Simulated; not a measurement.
**Formation energy and levels of the vacancy V_S in Li2S (Fm-3m)**

Wanted: the transition levels of a vacancy in Li2S (Fm-3m), from a cell of 384 host atoms with 1 S taken out.

Main program and level: unnamed code; place-levels on r2SCAN runs: charge-transition levels and formation energies with image-charge correction and potential alignment at the atomic sites.

## 1. The starting structure

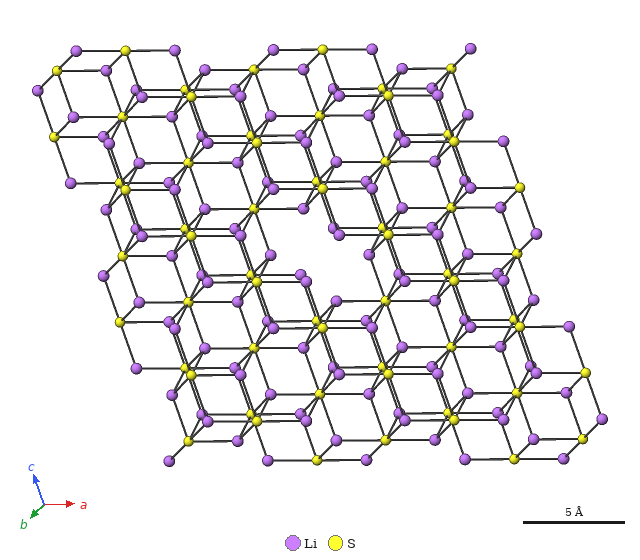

Start, viewed in part; lithium purple, sulfur yellow. Drawn is a slice 7 Å thick, seen along the normal of the ac plane.

The cell holds 383 atoms: 256 Li and 127 S. Cell: a = 19.713 Å, b = 19.713 Å, c = 19.713 Å, α = 109.5°, β = 109.5°, γ = 109.5°. It derives from Li2S (space group Fm-3m). Nearest the centre at fractional (0.500, 0.500, 0.500): Li16 at 2.46 Å, Li260 at 2.46 Å, Li173 at 2.46 Å, Li358 at 2.46 Å, Li338 at 2.46 Å, Li337 at 2.46 Å, Li305 at 2.46 Å, Li341 at 2.46 Å.

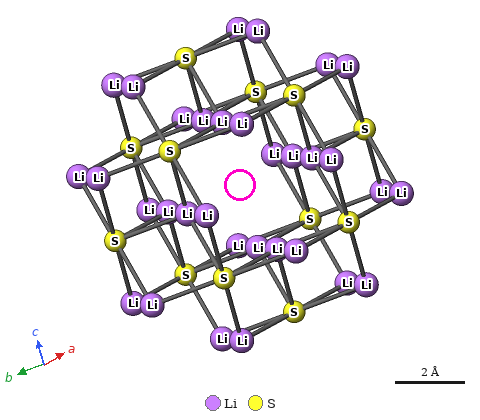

The atoms within 5 Å of the centre. A ring marks the centre wherever it is empty.

The host's dielectric constants go in as inputs: 3.95 for the electrons alone, 7.68 with the ions, computed on the host (DFPT, PBEsol).

The cell's shortest repeat is 19.7 Å.

## 2. Charge states

A transition level is the Fermi level at which two charge states cost the same, so each charge needs its own total energy.

The cell holds 1 electron fewer than the neutral one, with a uniform background that keeps it neutral on the whole. The electron count is odd, so at least one spin is unpaired; this run locks the moment at 1 μB.

One of the inputs; charge, spin and start change from state to state.

File qp1_M1.ideal/input.yaml:

```yaml
crystal:
  lattice:
    - [-5.69054241, 5.69054241, 5.69054241]
    - [5.69054241, -5.69054241, 5.69054241]
    - [5.69054241, 5.69054241, -5.69054241]
  atoms:
    - { symbol: Li, position: [0.0, 0.0, 0.25] }
    - { symbol: Li, position: [0.0, 0.25, 0.0] }
    - { symbol: Li, position: [0.0, 0.5, 0.75] }
    - { symbol: Li, position: [0.0, 0.75, 0.5] }
    - { symbol: Li, position: [0.25, 0.0, 0.0] }
    - { symbol: Li, position: [0.25, 0.25, 0.75] }
    - { symbol: Li, position: [0.25, 0.5, 0.5] }
    - { symbol: Li, position: [0.25, 0.75, 0.25] }
    - { symbol: Li, position: [0.5, 0.0, 0.75] }
    - { symbol: Li, position: [0.5, 0.25, 0.5] }
    - { symbol: Li, position: [0.5, 0.5, 0.25] }
    - { symbol: Li, position: [0.5, 0.75, 0.0] }
    - { symbol: Li, position: [0.75, 0.0, 0.5] }
    - { symbol: Li, position: [0.75, 0.25, 0.25] }
    - { symbol: Li, position: [0.75, 0.5, 0.0] }
    - { symbol: Li, position: [0.75, 0.75, 0.75] }
    - { symbol: Li, position: [0.0, 0.0, 0.75] }
    - { symbol: Li, position: [0.0, 0.25, 0.5] }
    - { symbol: Li, position: [0.0, 0.5, 0.25] }
    - { symbol: Li, position: [0.0, 0.75, 0.0] }
    - { symbol: Li, position: [0.25, 0.0, 0.5] }
    - { symbol: Li, position: [0.25, 0.25, 0.25] }
    - { symbol: Li, position: [0.25, 0.5, 0.0] }
    - { symbol: Li, position: [0.25, 0.75, 0.75] }
    - { symbol: Li, position: [0.5, 0.0, 0.25] }
    - { symbol: Li, position: [0.5, 0.25, 0.0] }
    - { symbol: Li, position: [0.5, 0.5, 0.75] }
    - { symbol: Li, position: [0.5, 0.75, 0.5] }
    - { symbol: Li, position: [0.75, 0.0, 0.0] }
    - { symbol: Li, position: [0.75, 0.25, 0.75] }
    - { symbol: Li, position: [0.75, 0.5, 0.5] }
    - { symbol: Li, position: [0.75, 0.75, 0.25] }
    - { symbol: S, position: [0.0, 0.0, 0.0] }
    - { symbol: S, position: [0.0, 0.25, 0.75] }
    - { symbol: S, position: [0.0, 0.5, 0.5] }
    - { symbol: S, position: [0.0, 0.75, 0.25] }
    - { symbol: S, position: [0.25, 0.0, 0.75] }
    - { symbol: S, position: [0.25, 0.25, 0.5] }
    - { symbol: S, position: [0.25, 0.5, 0.25] }
    - { symbol: S, position: [0.25, 0.75, 0.0] }
    - { symbol: S, position: [0.5, 0.0, 0.5] }
    - { symbol: S, position: [0.5, 0.25, 0.25] }
    - { symbol: S, position: [0.5, 0.5, 0.0] }
    - { symbol: S, position: [0.5, 0.75, 0.75] }
    - { symbol: S, position: [0.75, 0.0, 0.25] }
    - { symbol: S, position: [0.75, 0.25, 0.0] }
    - { symbol: S, position: [0.75, 0.5, 0.75] }
    - { symbol: S, position: [0.75, 0.75, 0.5] }
  supercell: [2, 2, 2]
  defects: [{ vacancy: 368 }]
total_charge: 1
basis:
  ecutwfc: 500
  xc_grid: 2
hamiltonian:
  xc: r2scan
kpoints:
  mp_grid: { grid: [1, 1, 1] }
magnetization:
  spin_polarized: true
  initial_magnetization: 1
  spin_locking: { lock_magnetization: hard }
scf:
  occupations: { method: fermi_dirac, width: 0.01 }
  max_iter: 80
output:
  forces: true
  charged_corrections:
    epsilon: 3.95
    static_epsilon: 7.68
    defect_position: [0.5, 0.5, 0.5]
  eigenvalues: true
checkpoint:
  write: "../qp1_M1.ideal.run"
  compress: false
  write_wavefunctions: false
  write_every: 100000
```

Started as:

```console
$ dft run input.yaml --threads 32 --pin off --max-ram 84787MiB --backend cuda --events-out ev --progress --plain --runs-dir out --max-vram 78GiB
```

The energy is taken again at a 2×2×2 shifted mesh, on the structure that the input names.

The run of this state that the levels use, under r2SCAN:

File qp1_M1.mesh/input.yaml:

```yaml
crystal:
  checkpoint: "../qp1_M1.relax.run"
  host: checkpoint
total_charge: 1
basis:
  ecutwfc: 500
  xc_grid: 2
hamiltonian:
  xc: r2scan
kpoints:
  mp_grid: { grid: [2, 2, 2], shift: [0.5, 0.5, 0.5] }
magnetization:
  spin_polarized: true
  initial_magnetization: 1
  spin_locking: { lock_magnetization: hard }
scf:
  occupations: { method: fermi_dirac, width: 0.01 }
  max_iter: 80
output:
  forces: true
  charged_corrections:
    epsilon: 3.95
    static_epsilon: 7.68
    defect_position: [0.5, 0.5, 0.5]
  eigenvalues: true
checkpoint:
  read: "../qp1_M1.relax.run"
  write: "../qp1_M1.mesh.run"
  compress: false
  write_wavefunctions: false
  write_every: 100000
```

First single points under r2SCAN at the zone centre alone; times on 1 × NVIDIA GB200 with 32 threads of Arm Neoverse V2, shared host:

| charge | moment (μB) | occupations | outcome | time |
| --- | --- | --- | --- | --- |
| 0 | 0 | fermi-dirac | converged | 5.4 s |
| +1 | 1 | fermi-dirac | converged | 14 s |
| +2 | 0 | fermi-dirac | converged | 7.5 s |

Relaxations under r2SCAN at the zone centre alone; times on 1 × NVIDIA GB200 with 32 threads of Arm Neoverse V2, shared host:

| charge | moment (μB) | occupations | outcome | steps | largest displacement against the far atoms (Å) | time |
| --- | --- | --- | --- | --- | --- | --- |
| 0 | 0 | fixed | converged | 4 | 0.01 | 18 s |
| +1 | 1 | fixed | converged | 4 | 0.19 | 34 s |
| +2 | 0 | fixed | not converged | - | - | 13 s |
| +2 | 0 | fermi-dirac | converged | 5 | 0.44 | 24 s |

Single points under r2SCAN at a 2×2×2 shifted mesh; times on 1 × NVIDIA GB200 with 32 threads of Arm Neoverse V2, shared host:

| charge | moment (μB) | occupations | outcome | time |
| --- | --- | --- | --- | --- |
| 0 | 0 | fermi-dirac | converged | 53 s |
| +1 | 1 | fermi-dirac | converged | 1.7 min |
| +2 | 0 | fermi-dirac | converged | 48 s |

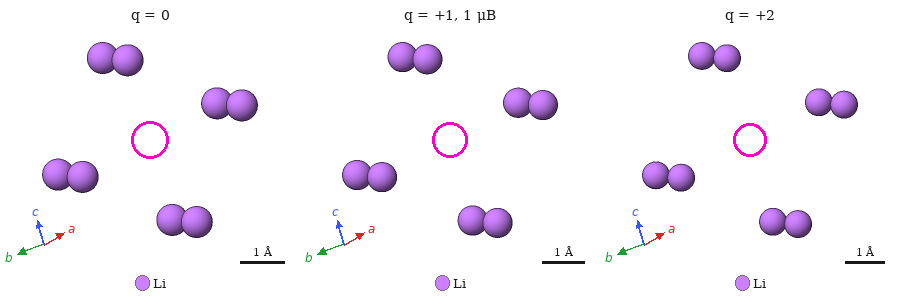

The structures near the centre after relaxation with r2SCAN, by charge. A ring marks the centre wherever it is empty. Bonds to atoms that aren't drawn are left out.

Distances (Å) from the ideal centre to the nearest atoms after relaxation with r2SCAN:

| charge | moment (μB) | 1. | 2. | 3. | 4. | 5. | 6. |
| --- | --- | --- | --- | --- | --- | --- | --- |
| 0 | 0 | Li 2.47 | Li 2.47 | Li 2.47 | Li 2.47 | Li 2.47 | Li 2.47 |
| +1 | 1 | Li 2.64 | Li 2.64 | Li 2.65 | Li 2.65 | Li 2.65 | Li 2.65 |
| +2 | 0 | Li 2.91 | Li 2.91 | Li 2.91 | Li 2.91 | Li 2.91 | Li 2.91 |

## 3. place-levels, r2SCAN, the zone centre alone

File levels.ideal.yaml:

```yaml
host:
  run: host.ideal.run
states: [q0.ideal.run, qp1_M1.ideal.run, qp2.ideal.run]
chemical_potentials:
  S:
    energy: -905.805179
    dataset: "<sha256 of the dataset>"
```

Started as:

```console
$ dft place-levels levels.ideal.yaml -- --threads 32 --pin off --max-ram 84787MiB
```

Numbers of over 12 decimals in the logs are rounded to 6 here.

Log:

```text
(+2/+1) 0.050 eV beneath the valence edge (-0.857 eV without the band-filling correction), in the valence band; its two readings part by 0.020 eV
(+1/0) 1.663 eV above the valence edge, 2.211 eV under the conduction edge; its two readings part by 0.001 eV
formation energy of charge +2: +3.674 eV with the Fermi level at the valence edge
formation energy of charge +1: +3.624 eV with the Fermi level at the valence edge
formation energy of charge 0: +5.287 eV with the Fermi level at the valence edge
  edges by r2scan, gap 3.873 eV; the host is sampled to repeats of 19.71 Å
[... the lines on each state left out ...]
```

Wall time 0.58 s (32 threads of Arm Neoverse V2, shared host).

Under r2SCAN the gap is 3.87 eV, (+2/+1) -0.05 (outside the gap) (with band filling), (+1/0) 1.66 eV.

## 4. place-levels, r2SCAN, the zone centre alone

levels.relax.yaml is levels.ideal.yaml with these lines changed:

```diff
-  run: host.ideal.run
-states: [q0.ideal.run, qp1_M1.ideal.run, qp2.ideal.run]
+  run: host.relax.run
+states: [q0.relax.run, qp1_M1.relax.run]
```

Started as:

```console
$ dft place-levels levels.relax.yaml -- --threads 32 --pin off --max-ram 84787MiB
```

Log:

```text
(+1/0) 2.410 eV above the valence edge, 1.463 eV under the conduction edge
formation energy of charge +1: +2.875 eV with the Fermi level at the valence edge
formation energy of charge 0: +5.285 eV with the Fermi level at the valence edge
  edges by r2scan, gap 3.873 eV; the host is sampled to repeats of 19.71 Å
[... the lines on each state left out ...]
```

Run time: 0.37 s. Hardware: 32 threads of Arm Neoverse V2, shared host.

Under r2SCAN the gap is 3.87 eV, (+1/0) 2.41 eV.

## 5. Placing the levels, r2SCAN, one point at (¼, ¼, ¼)

The energy is taken again at one point at (¼, ¼, ¼), on the same structure.

qp1_M1.quarter/input.yaml, as its differences from qp1_M1.mesh/input.yaml of step 2:

```diff
@@ -10,3 +10,3 @@
 kpoints:
-  mp_grid: { grid: [2, 2, 2], shift: [0.5, 0.5, 0.5] }
+  mp_grid: { grid: [1, 1, 1], shift: [0.25, 0.25, 0.25] }
 magnetization:
@@ -25,5 +25,7 @@
   eigenvalues: true
+  eigenstates: { localisation: true }
+  efg: {}
 checkpoint:
   read: "../qp1_M1.relax.run"
-  write: "../qp1_M1.mesh.run"
+  write: "../qp1_M1.quarter.run"
   compress: false
```

The job ended after 59 s (1 × NVIDIA GB200 with 32 threads; peak memory 8.2 GiB).

levels.quarter.yaml is levels.relax.yaml with these lines changed:

```diff
-  run: host.relax.run
-states: [q0.relax.run, qp1_M1.relax.run]
+  run: host.quarter.run
+states: [q0.quarter.run, qp1_M1.quarter.run, qp2.quarter.run]
+geometry_from:
+  q0.quarter.run: q0.relax.run
+  qp1_M1.quarter.run: qp1_M1.relax.run
+  qp2.quarter.run: qp2.relax_smeared.run
```

Started as:

```console
$ dft place-levels levels.quarter.yaml -- --threads 32 --pin off --max-ram 84787MiB
```

Log:

```text
(+2/+1) 1.510 eV above the valence edge, 2.364 eV under the conduction edge
(+1/0) 2.414 eV above the valence edge, 1.460 eV under the conduction edge
formation energy of charge +2: +1.367 eV with the Fermi level at the valence edge
formation energy of charge +1: +2.877 eV with the Fermi level at the valence edge
formation energy of charge 0: +5.290 eV with the Fermi level at the valence edge
  edges by r2scan, gap 3.874 eV; the host is sampled to repeats of 32.19 Å
[... the lines on each state left out ...]
```

The job ended after 1 s (32 threads of Arm Neoverse V2, shared host).

Under r2SCAN the gap is 3.87 eV, (+2/+1) 1.51, (+1/0) 2.41 eV; the stage before (r2SCAN, at other k-points) gave a gap of 3.87 eV and levels within 0.00 eV of these.

## 6. Placing the levels, r2SCAN, a 2×2×2 shifted mesh

A charged cell interacts with its images and the background, and its potential has another zero than the host's. place-levels removes the first by a point-charge model, screened by the static dielectric constant since the ions have relaxed around the charge, and the second by comparing potentials at atoms far from the defect.

The host is a run of the defect-free crystal in the same cutoffs, grids and k-points, so that basis and sampling errors cancel in part in the differences. The host is run in a cell of 48 atoms on a matching mesh. Its band edges are searched through the zone by a band path, so the gap is smaller than, or equal to, that on the mesh. Chemical potentials are energies per atom of S (S12 rings, Pnnm, not the stable S8 form), run with the same functional and cutoff.

File levels.mesh.yaml:

```yaml
host:
  run: host.mesh.run
states: [q0.mesh.run, qp1_M1.mesh.run, qp2.mesh.run]
geometry_from:
  q0.mesh.run: q0.relax.run
  qp1_M1.mesh.run: qp1_M1.relax.run
  qp2.mesh.run: qp2.relax_smeared.run
chemical_potentials:
  S:
    energy: -905.805179
    dataset: "<sha256 of the dataset>"
```

Started as:

```console
$ dft place-levels levels.mesh.yaml -- --threads 32 --pin off --max-ram 84787MiB
```

Log:

```text
[... repeated set-up lines and file paths are left out, and long positions are rounded to six places ...]
(+2/+1) 1.510 eV above the valence edge, 2.364 eV under the conduction edge
(+1/0) 2.413 eV above the valence edge, 1.460 eV under the conduction edge
formation energy of charge +2: +1.367 eV with the Fermi level at the valence edge
formation energy of charge +1: +2.877 eV with the Fermi level at the valence edge
formation energy of charge 0: +5.290 eV with the Fermi level at the valence edge
  edges by r2scan, gap 3.874 eV; the host is sampled to repeats of 45.52 Å
  the defect's cells are sampled to repeats of 45.52 Å, like sampling
  charge +2: -168135.8753 eV with its correction of +0.538 eV, at epsilon 7.68, aligned at sites: -0.0309 eV, mean over 145 atomic sites at or beyond 9.86 Å from the defect at [0.5000, 0.5000, 0.5000], with +0.000000 for the charge's moments and without [...]
[...]
charge 0: +0.000 eV for its dipole among its images, +0.000 omitted
  of states[2] (qp2.mesh.run): how wide its charge is, is not read beside other atoms or cores, and a band state would take no correction. [...]
  of states[1] (qp1_M1.mesh.run): how wide its charge is, is not read beside other atoms or cores, and a band state would take no correction. [...]
```

The job ended after 1 s (32 threads).

Under r2SCAN the gap is 3.87 eV, (+2/+1) 1.51, (+1/0) 2.41 eV; the stage before (r2SCAN, at other k-points) gave a gap of 3.87 eV and levels within 0.00 eV of these.

Levels between the charges placed, in eV above the valence top:

|  | gap (eV) | (+2/+1) | (+1/0) |
| --- | --- | --- | --- |
| r2SCAN | 3.87 | 1.51 | 2.41 |

Corrections by state:

| charge | moment (μB) | image terms and alignment (eV) | band filling (eV) | ε used | over the lowest of its charge, as the program ranks them, band filling apart (eV) |
| --- | --- | --- | --- | --- | --- |
| +2 | 0.0 | 0.538 | - | 7.68 | 0.000 |
| +1 | 1.0 | 0.117 | - | 7.68 | 0.000 |
| 0 | 0.0 | 0.000 | - | - | 0.000 |

From the program's caveats on the states, each cut to its opening words:

- charge +2, +1 (1 μB): how wide its charge is, is not read beside other atoms or cores, and a band state would take no correction
- charge +1 (1 μB): flagged: stability check not made

The host's formation energy from the elements is -1.515 eV per atom; it sets how far the chemical potentials can move.

Limit set by the element alone; other compounds of these elements are not counted. Chemical potentials from the elements' reference states: Li 0.00 eV, S -4.55 eV. Formation energies (Li-rich), with the Fermi level at the valence top and at the conduction bottom (gap 3.87 eV):

| charge | at valence top (eV) | at conduction bottom (eV) | correction included (eV) |
| --- | --- | --- | --- |
| +2 | -3.18 | 4.57 | 0.54 |
| +1 | -1.67 | 2.20 | 0.12 |
| 0 | 0.74 | 0.74 | 0.00 |

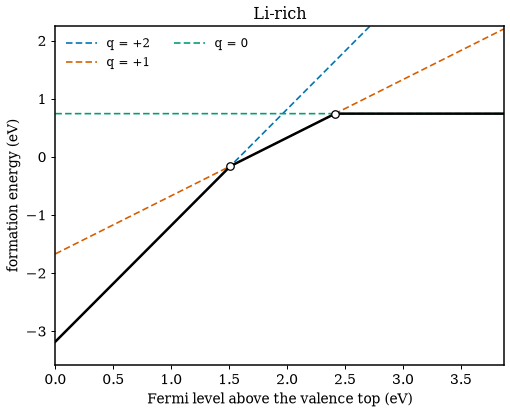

Formation energy against Fermi level; the thick line follows the lowest charge state and circles mark the transition levels.

Limit set by the element alone; other compounds of these elements are not counted. Chemical potentials from the elements' reference states: S 0.00 eV, Li -2.27 eV. Formation energies (S-rich), with the Fermi level at the valence top and at the conduction bottom (gap 3.87 eV):

| charge | at valence top (eV) | at conduction bottom (eV) | correction included (eV) |
| --- | --- | --- | --- |
| +2 | 1.37 | 9.11 | 0.54 |
| +1 | 2.88 | 6.75 | 0.12 |
| 0 | 5.29 | 5.29 | 0.00 |

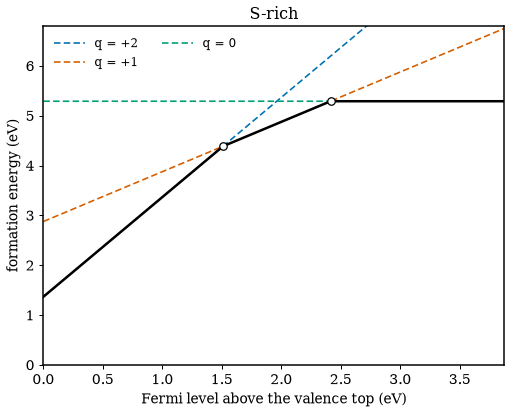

Formation energy against Fermi level; the thick line follows the lowest charge state and circles mark the transition levels.

Charge transition levels, in eV, zero at the valence-band top of the host:

|  | conduction bottom | valence top |
| --- | --- | --- |
| V_S | 3.87 | 0.00 |

|  | level | energy (eV) |
| --- | --- | --- |
| V_S | (+2/+1) | 1.51 |
| V_S | (+1/0) | 2.41 |

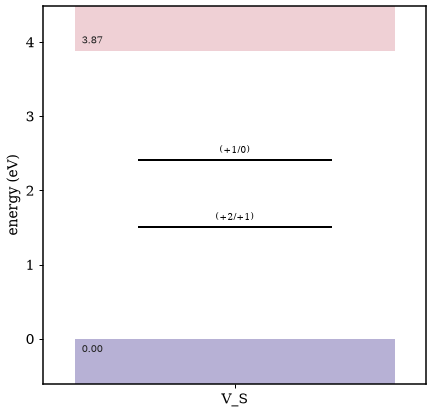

Charge transition levels. Shaded: valence and conduction bands.

## 7. Side by side

Levels between neighbouring charges, in eV above each run's own valence top:

|  | gap (eV) | (+2/+1) | (+1/0) | GPU time a state at this stage (restarts are quicker than cold starts) |
| --- | --- | --- | --- | --- |
| r2SCAN on ideal sites, zone centre alone | 3.87 | -0.05 | 1.66 | 8.8 s |
| r2SCAN, zone centre alone (relaxations) | 3.87 | - | 2.41 | 26 s |
| r2SCAN, (¼, ¼, ¼) | 3.87 | 1.51 | 2.41 | 35 s |
| r2SCAN, 2×2×2 shifted mesh | 3.87 | 1.51 | 2.41 | 68 s |

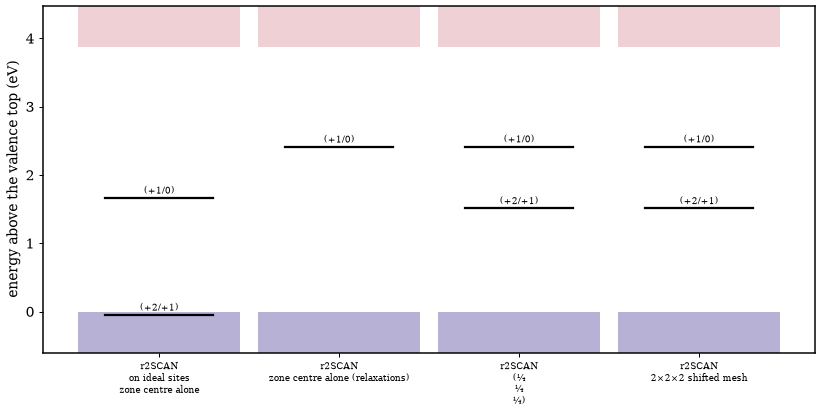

Levels between stable charges at each rung, each against its own band edges (shaded).

## 8. What came out

```
gap of the host                                                          : 3.87 eV (r2SCAN)
level (plus 2/plus 1)                                                    : 1.51 eV above the valence top
level (plus 1/0)                                                         : 2.41 eV above the valence top
lowest of the charges placed, just above the valence top (0.02 eV)       : +2
lowest of the charges placed, just below the conduction bottom (0.02 eV) : 0
lowest formation energy at mid-gap of the charges run, Li-rich           : 0.27 eV
lowest formation energy at mid-gap of the charges run, S-rich            : 4.81 eV
```

In words: Of the charges placed (0, +1 and +2), the lowest changes at 1.51 eV (+2/+1) and 2.41 eV (+1/0) above the valence top, in a gap of 3.87 eV. Charges above +2 and below 0 were not placed, so these runs say nothing of levels that involve them. States placed: +2 at 0 μB; +1 at 1 μB; 0 at 0 μB. Other spin states or structures, where not listed, weren't placed. Keep in mind: r2SCAN makes the gap too small and tends to spread out bound carriers.

[Logs are printed without paths, hosts, clocks, repeated set-up lines and the standing remarks that a program may print on its own settings, such as how far it seeks lower states.]

[Hosts, paths, dates, database ids (printed as entryN), source tags and the programs' standing remarks are cut or masked in the printed files.]

[Where a table of states has a column of steps, it counts the stored structures, which are thinned; the runs took as many ionic steps or more.]

[A defect's name tells the site on which it was built; relaxed atoms can leave that site.]

[For some hosts the program warned that the k-mesh of the response run may be too coarse for force constants and the static dielectric constant; such warnings are not shown here.]
